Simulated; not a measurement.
# Infrared spectrum of SiO₂ from first principles

Quartz (SiO₂, space group P3₁21, No. 152), a = 4.866 Å and c = 5.365 Å. Zone-centre modes computed with LDA by linear response (a plane-wave cutoff of 420 eV and 6 × 6 × 4 k-points), at the computed lattice constants. Each line is drawn with a width of 8 cm⁻¹, chosen for the plot; the lines are those of transverse modes, and the longitudinal ones of polar modes lie higher.

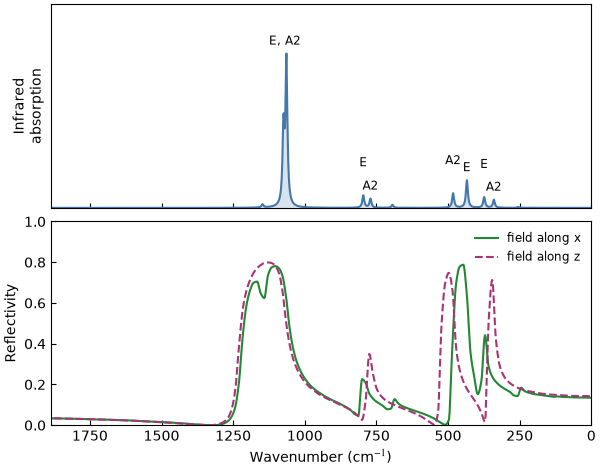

The primitive cell has nine atoms, so there are 24 optical modes at the zone centre; they fall on 16 frequencies. The strongest infrared line is the E one at 1064.0 cm⁻¹. The reflectivity treats each mode as an oscillator whose damping is assumed to be 2 % of its frequency.

```
frequency (cm⁻¹)  modes  symmetry  infrared (strongest = 100)
           128.3      2         E                           0
           224.9      1        A1                           0
           255.4      2         E                         0.6
           336.4      1        A1                           0
           340.1      1        A2                         5.6
           373.9      2         E                         7.4
           434.2      2         E                          19
           457.2      1        A1                           0
           482.3      1        A2                          10
           694.0      2         E                         2.1
           770.7      1        A2                         6.2
           795.8      2         E                         8.5
          1064.0      2         E                         100
          1074.3      1        A2                          52
          1079.9      1        A1                           0
          1147.5      2         E                         2.2
```

The run (DFPT phonons, LDA, SiO2, 9 atoms, k-mesh 6×6×4, cutoff 420 eV) took 82 s on 4 threads of Arm Neoverse V1, shared host.
